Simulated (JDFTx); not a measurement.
System: CdS, space group P3m1 (No. 156).

Structure:
```cif
data_structure
_symmetry_space_group_name_H-M 'P 1'
_symmetry_Int_Tables_number 1
_cell_length_a 4.2612
_cell_length_b 4.2612
_cell_length_c 5.8042
_cell_angle_alpha 90.000
_cell_angle_beta 90.000
_cell_angle_gamma 120.000
_cell_volume 91.27
loop_
_atom_site_label
_atom_site_type_symbol
_atom_site_fract_x
_atom_site_fract_y
_atom_site_fract_z
_atom_site_occupancy
Cd1 Cd 0.00000 0.00000 0.44269 1
S1 S 0.66667 0.33333 0.43431 1
```

Method: plane-wave DFT, no spin polarisation; energies at scaled volumes of the given cell, shape and fractions fixed, counted from the fit's minimum, third-order Birch-Murnaghan fit (JDFTx 1.7.0 (patched build)). Level: PBEsol.

- k mesh: 7×7×5
- occupations: Fermi–Dirac
- smearing width: 0.05 eV
- potentials: PseudoDojo SR PBEsol 0.4.1 standard
- wave cutoff: 1388 eV
- density cutoff: 11100 eV

Predict the energy against volume. The volume takes the values 42.90, 43.81, 44.72, 45.64, 46.55, 47.46, 48.37 Å³/atom.

A third-order Birch–Murnaghan fit gives V0 = 43.32 Å³/atom, B0 = 31.7 GPa and B′ = 4.6. The energy rises from 0.41 meV/atom at volume 42.90 Å³/atom to 47.56 meV/atom at 48.37 Å³/atom.

```
volume (Å³/atom)  energy (meV/atom)
           42.90               0.41
           43.81               0.54
           44.72               4.25
           45.64              11.14
           46.55              20.86
           47.46              33.09
           48.37              47.56
```

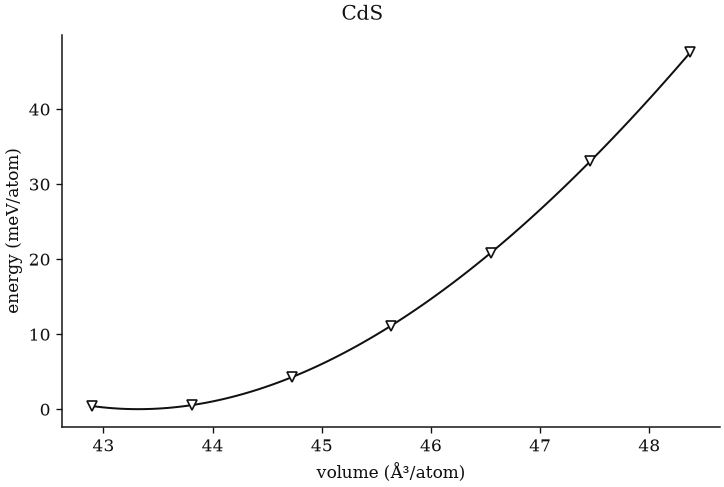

Note: shape and atomic fractions are frozen while scaling, which makes layered, chain and framework solids too stiff.
